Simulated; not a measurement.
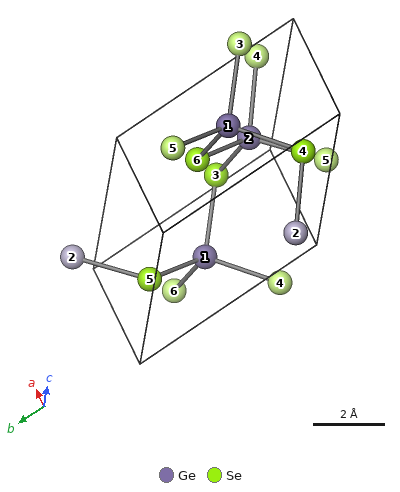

**Figure 1.** The input geometry (ball-and-stick view of the reduced cell, seen at an oblique angle; neighbours outside the cell are drawn fainter; atoms are numbered from 1 in the order of the input). An atom can appear more than once, as a periodic image.

**Single-point calculation of GeSe₂**

- system: GeSe₂ (I-42d, 6 atoms in the cell)
- method: DFT PBE, scalar-relativistic, plane waves, PAW, no spin polarisation

The structure derives from an entry of the Crystallography Open Database. It belongs to a series of runs on one base structure; here: band edges sought over the zone. Figures and captions count atoms from 1; the log counts them from 0 in places.

## Input
```yaml
crystal:
  lattice:
    - [-3.0337171936, 3.0337171936, 4.8256831456]
    - [3.0337171936, -3.0337171936, 4.8256831456]
    - [3.0337171936, 3.0337171936, -4.8256831456]
  atoms:
    - { symbol: Ge, position: [0.5, 0.5, 0.0] }
    - { symbol: Ge, position: [0.25, 0.75, 0.5] }
    - { symbol: Se, position: [0.3750274924, 0.8587220912, -0.0162757884] }
    - { symbol: Se, position: [0.1412779088, 0.1250021204, 0.5163054012] }
    - { symbol: Se, position: [0.8749978796, 0.3913032808, 1.0162757884] }
    - { symbol: Se, position: [0.6086967192, 0.6249725076, 0.4836945988] }
basis:
  ecutwfc: 420
  xc_grid: 2
kpoints:
  mp_grid: { grid: [6, 6, 6] }
  band_path: { path: [VBM, CBM], npoints: 2 }
hamiltonian:
  xc: pbe
scf:
  occupations: { method: gaussian, width: 0.01 }
output:
  forces: true
  stress: true
  eigenvalues: true
```

Hardware: 4 threads of Intel Xeon @ 2.50GHz (Skylake/Cascade Lake), 32 GiB of memory available, shared host.

Run as:
```bash
dft run input.yaml --threads 4 --pin off --max-ram 10240MiB --backend cpu --events-out ev --progress --plain --runs-dir out
```

## The program's output
```
Engine: dft, x86_64-unknown-linux-gnu
Pseudopotentials: kind: paw
Pseudopotential: Ge, paw, valence charge 14, recommended cutoff 420 eV (normal), Ge.paw
Pseudopotential: Se, paw, valence charge 16, recommended cutoff 420 eV (normal), Se.paw
Functional definition: PBE
  parameter kappa = 0.804
  parameter beta = 0.06672455060314922
  exchange = pbe_x(kappa = kappa, mu = beta*pi^2/3)
  correlation = pbe_c(beta = beta)
Crystal: 6 atoms, lattice volume = 177.652 Å³
Basis set: ecut = 420 eV, 3433 PW (Γ), exchange–correlation on 90×90×90 points (8 copies of the dense FFT grid, shifted against one another)
Bands: 56, of which v1, the nominal top of the filled ones, is band 46 counted from 1 (45 counted from 0)
Symmetry: 4 space group operations
Space group: I-4 (ITA 82), of the structure as read, at distance tolerance 5.6e-5 Å
k-points: 36 of 216 (time reversal used)
Non-local potential: Ge, projectors of the file, l = 0: 2, l = 1: 2, l = 2: 3, l = 3: 1
Non-local potential: Se, projectors of the file, l = 0: 2, l = 1: 2, l = 2: 3, l = 3: 1
PAW form: soft (Blöchl's): semilocal exchange-correlation on the pseudo side does not see the compensation charge
PAW one-centre angular grid: Ge, 590 points (default); XC on 64 Gauss nodes
PAW one-centre angular grid: Se, 590 points (default); XC on 64 Gauss nodes
Initial density: superposition of atomic densities (neutral atoms: chi_scale 0, normalization atom), corrected by the library's trained network
Initial wavefunctions: pseudopotential atomic-orbital guess
Functional: x = pbe(κ = 0.804, μ = 0.2195149727645171), c = pbe(β = 0.06672455060314922)
SCF iter   1: F=—  HF=-30467.831401 eV  |F-HF|=—  |Δ(HF+E_count)|=         —  Δρ=1.07e-3  dr2=1.77e-3  ethr=1.77e-3  ⟨swp⟩=6.1  Hψ=7434  notcnv=0
preconditioner: auto → Resta (q_TF=auto, 2.445 Å⁻¹)  ε∞=3.4  [insulator: Δε(μ)=1.641 eV  Ē_g=10.076 eV  σ=0.010 eV  W_gap=1.00  n_scr=50 (ndim 8)  ℏωp=15.8 eV  f_vac=0.172  D(μ)=0.00/eV (n_scr^D=0)  ε∞_Penn≈3.4]
SCF iter   2: F=—  HF=-30467.830783 eV  |F-HF|=—  |Δ(HF+E_count)|=   6.17e-4  Δρ=6.63e-4  dr2=5.03e-4  ethr=1.93e-6  ⟨swp⟩=2.2  Hψ=3536  notcnv=0  defer=107
SCF iter   3: F=—  HF=-30467.831018 eV  |F-HF|=—  |Δ(HF+E_count)|=   2.34e-4  Δρ=2.72e-4  dr2=9.89e-5  ethr=5.47e-7  ⟨swp⟩=2.0  Hψ=3098  notcnv=0  defer=107
SCF iter   4: F=—  HF=-30467.831227 eV  |F-HF|=—  |Δ(HF+E_count)|=   2.09e-4  Δρ=8.49e-5  dr2=1.17e-5  ethr=1.08e-7  ⟨swp⟩=2.0  Hψ=2728  notcnv=0  defer=107
SCF iter   5: F=—  HF=-30467.831245 eV  |F-HF|=—  |Δ(HF+E_count)|=   1.81e-5  Δρ=3.00e-5  dr2=1.30e-6  ethr=1.27e-8  ⟨swp⟩=2.0  Hψ=2845  notcnv=0  defer=107
SCF iter   6: F=—  HF=-30467.831245 eV  |F-HF|=—  |Δ(HF+E_count)|=   3.82e-8  Δρ=8.37e-6  dr2=1.59e-7  ethr=1.41e-9  ⟨swp⟩=2.0  Hψ=3565  notcnv=0  defer=107
SCF iter   7: F=-30467.831245 eV  HF=-30467.831245 eV  |F-HF|=2.30e-8  |Δ(HF+E_count)|=   9.81e-8  Δρ=2.88e-6  dr2=1.84e-8  ethr=1.09e-10  ⟨swp⟩=8.9  Hψ=8805  notcnv=0
SCF 1 converged in 7 iterations: F = -30467.831245 eV  dr2 = 1.84e-8
  greatest PAW one-centre occupation: 1.000 electrons in one spin orbital (limit 2), on the Se atom at site 4 (counted from 0), in its partial waves of l = 2
```

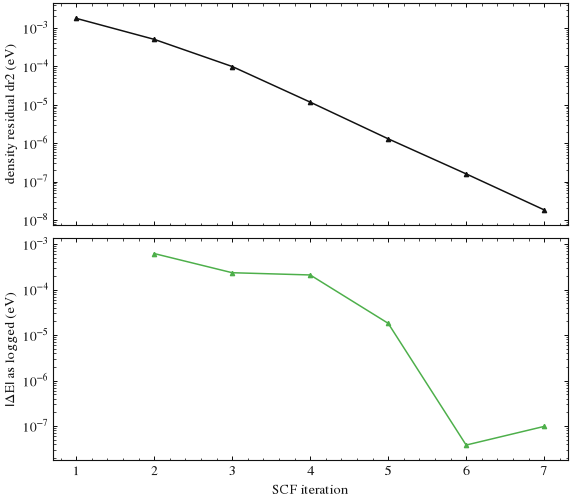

**Figure 2.** Convergence of the self-consistent field: density residual dr2 and size of the energy change against the SCF iteration. The residual falls at every step.

```
NSCF: frozen V_eff on 36 k-points
NSCF: frozen V_eff on 36 k-points
NSCF: frozen V_eff on 36 k-points
NSCF: frozen V_eff on 36 k-points
NSCF: frozen V_eff on 14 k-points
NSCF: frozen V_eff on 13 k-points
NSCF: frozen V_eff on 5 k-points
NSCF: frozen V_eff on 8 k-points
NSCF: frozen V_eff on 8 k-points
NSCF: frozen V_eff on 5 k-points
NSCF: frozen V_eff on 3 k-points
SCF converged after 7 iterations
Free energy (F): -30467.831245 eV
Harris-Foulkes:  -30467.831245 eV  (|F-HF|=2.30e-8)
Internal energy: -30467.831245 eV  (E = F + TS)
E sigma→0 (E₀):  -30467.831245 eV
Fermi energy:    5.715575 eV
--- Per-component energies (eV) ---
  E_band       = -2087.975007
  E_kinetic    = 691.038788
  E_local      = -16760.732381  (includes V_loc(G=0)·N_el)
  E_nonlocal   = -1543.202349
  E_hartree    = 7897.927613
  E_xc         = -564.671914
  E_vxc        = -517.331254  (∫ρ·V_xc dr)
  E_paw        = -11687.067649  (= ΣΔE_a)
  E_vpaw       = 246.389533  (= ΣTr[D̂ρ^β])
  E_aug_tail   = -0.001687  (compensation charges beyond the density's cutoff)
  E_ewald      = -8501.121667
  E_smearing   = -0.000000  (= −TS)
  E_closure    = -0.000000  (closes the sum)
  Σ components = -30467.831245   (vs F -30467.831245, Δ=0.00e0)
--- Forces (eV/Å), atoms counted from 1 ---
  atom   1  Ge     0.00000000     0.00000000     0.00000000
  atom   2  Ge     0.00000000     0.00000000     0.00000000
  atom   3  Se    -0.00052127    -0.00009242    -0.00029144
  atom   4  Se    -0.00009242     0.00052127     0.00029144
  atom   5  Se     0.00052127     0.00009242    -0.00029144
  atom   6  Se     0.00009242    -0.00052127     0.00029144
  max |Σ_I F_I| component: 7.32e-17 eV/Å
--- Stress (GPa, compression-positive) ---
        0.005291      -0.000000      -0.000000
        0.000000       0.005291      -0.000000
       -0.000000      -0.000000       0.000391
  P = ⅓ Tr σ = 0.0037 GPa (0.037 kbar)
--- Band table (eV; the first three rows and the last of 36) ---
  k-point 0: bands = ["-42.1283", "-42.1282", "-42.1282", "-42.1280", "-42.1275", "-42.1272", "-42.1271", "-42.1271", "-41.9778", "-41.9776", "-41.9776", "-41.9775", "-41.9218", "-41.9218", "-41.9217", "-41.9217", "-41.8907", "-41.8906", "-41.8906", "-41.8906", "-19.7482", "-19.7404", "-19.7404", "-19.7378", "-19.7292", "-19.7292", "-19.7118", "-19.7094", "-19.7084", "-19.7050", "-8.9359", "-7.1711", "-7.1711", "-6.8184", "-3.9467", "-0.8907", "0.6144", "0.6144", "1.4585", "1.8377", "3.2274", "3.2274", "3.3250", "4.5383", "4.5383", "4.8953", "6.5787", "7.3898", "7.6997", "9.2870", "9.2870", "9.8526", "11.4430", "11.6970", "11.6970", "12.6903"]
  k-point 1: bands = ["-42.1283", "-42.1282", "-42.1281", "-42.1280", "-42.1274", "-42.1272", "-42.1271", "-42.1271", "-41.9777", "-41.9776", "-41.9776", "-41.9775", "-41.9218", "-41.9218", "-41.9217", "-41.9217", "-41.8907", "-41.8907", "-41.8906", "-41.8906", "-19.7478", "-19.7414", "-19.7396", "-19.7368", "-19.7299", "-19.7298", "-19.7116", "-19.7089", "-19.7087", "-19.7052", "-8.8280", "-7.3259", "-7.1981", "-6.8744", "-3.7482", "-1.2054", "0.7198", "0.9106", "1.6308", "1.7547", "3.2471", "3.2539", "3.5189", "4.0977", "4.4623", "4.6352", "7.0059", "7.4447", "8.1128", "9.1020", "9.4059", "9.8977", "10.9938", "11.2029", "12.2986", "12.4341"]
  k-point 2: bands = ["-42.1283", "-42.1282", "-42.1281", "-42.1280", "-42.1274", "-42.1272", "-42.1272", "-42.1272", "-41.9777", "-41.9776", "-41.9776", "-41.9776", "-41.9218", "-41.9218", "-41.9218", "-41.9217", "-41.8907", "-41.8907", "-41.8906", "-41.8906", "-19.7468", "-19.7433", "-19.7375", "-19.7353", "-19.7317", "-19.7313", "-19.7109", "-19.7093", "-19.7078", "-19.7057", "-8.5290", "-7.6816", "-7.2297", "-7.0290", "-3.2486", "-1.8591", "1.0814", "1.3451", "1.5748", "2.0039", "2.8169", "3.2897", "3.9274", "4.1216", "4.3682", "4.4666", "7.0145", "7.1788", "8.5414", "9.1110", "9.3861", "9.7727", "10.1481", "11.3536", "12.0629", "12.4177"]
  k-point 35: bands = ["-42.1282", "-42.1282", "-42.1281", "-42.1281", "-42.1273", "-42.1273", "-42.1272", "-42.1272", "-41.9776", "-41.9776", "-41.9776", "-41.9776", "-41.9218", "-41.9218", "-41.9217", "-41.9217", "-41.8906", "-41.8906", "-41.8906", "-41.8906", "-19.7429", "-19.7429", "-19.7416", "-19.7416", "-19.7278", "-19.7278", "-19.7105", "-19.7105", "-19.7069", "-19.7069", "-8.1043", "-8.1041", "-7.2243", "-7.2243", "-2.4826", "-2.4824", "1.3327", "1.3327", "2.7906", "2.7910", "2.8849", "2.8849", "3.1307", "3.1311", "4.5326", "4.5326", "6.5358", "6.5360", "7.9556", "7.9556", "9.4579", "9.4582", "11.5152", "11.5152", "11.7174", "11.7181"]
```

## Key numbers

- outcome: converged
- space group (tolerance 0.01 Å): I-42d (122)
- electrons treated: 92
- free energy: −30467.8312 eV
- Fermi energy: 5.716 eV
- gap on the k-point mesh: 1.64 eV
- gap on the band path: 1.62 eV
- pressure: 0.00 GPa
- largest force (length of the vector): 0.001 eV/Å
- wall time: 22 s (CPU time 84 s)
- peak memory: 0.73 GiB
